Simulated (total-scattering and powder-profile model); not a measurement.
# Sr₂Co₂O₅: the same powder, randomly packed and textured

Sr₂Co₂O₅ in the orthorhombic space group Ima2, with a = 15.778 Å, b = 5.574 Å and c = 5.470 Å. The lines were simulated for Cu Kα₁ radiation, once for crystallites that point in all directions alike and once for a sample with a preferred orientation. Lines that stand closer than their width are drawn as one, and each pattern is scaled to its own strongest.

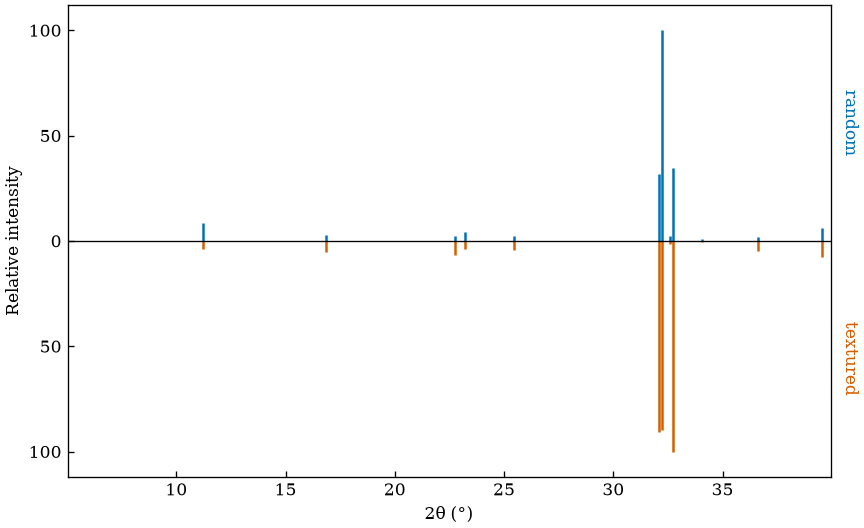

(002) at 32.7° changes most, from 35 % to 100 % of the strongest peak. The texture follows the March–Dollase function with parameter 1.5, over 1: crystallites lie mostly with (100) planes standing on the sample's surface, as needles do, and reflections of planes near to (100) lose. All lines stay in place. Only the intensities mislead, for instance when they are used to find atomic positions or phase fractions.

Measured cost of a run of the study that this comes from (pymatgen, X-ray powder pattern, Sr2Co2O5): 1.4 s on 1 thread of Intel Xeon 6975P-C (Granite Rapids), shared host.
